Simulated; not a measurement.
# Cs₃Pb₂Br₇: electron bands

A slab with the composition Cs₃Pb₂Br₇, 12.1 Å thick; a = 5.870 Å in the plane. The plot shows bands calculated with the PBE functional and spin–orbit coupling (a plane-wave cutoff of 420 eV and 4 × 4 × 1 k-points). Zero is the top of the valence band.

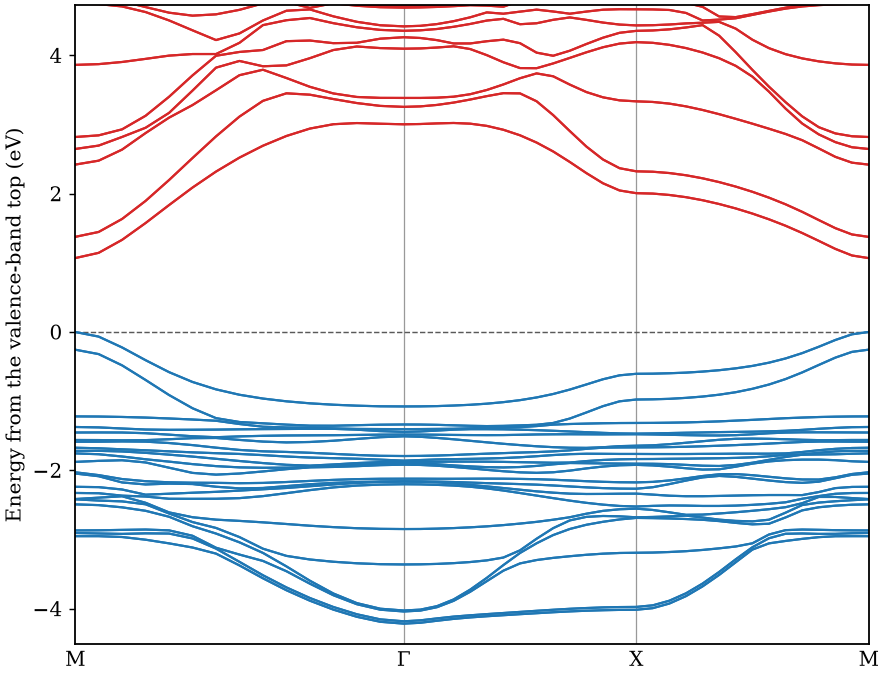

Both band edges lie at M on this path. The gap is 1.07 eV and direct on this path, to within 0.01 eV. The top valence bands (21 of them) reach down to −4.2 eV. Gaps from PBE tend to fall short of measured ones, often by a third or more.

| point | highest filled (eV) | lowest empty (eV) | difference (eV) |
| --- | --- | --- | --- |
| M | 0.00 | 1.07 | 1.07 |
| Γ | −1.08 | 3.00 | 4.08 |
| X | −0.60 | 2.01 | 2.61 |

The run (SCF, fields at the nuclei and bands, PBE, spin-orbit, Cs3Pb2Br7, 12 atoms, k-mesh 4×4×1, cutoff 420 eV) took 13 min on 4 threads of Arm Neoverse V2, shared host.
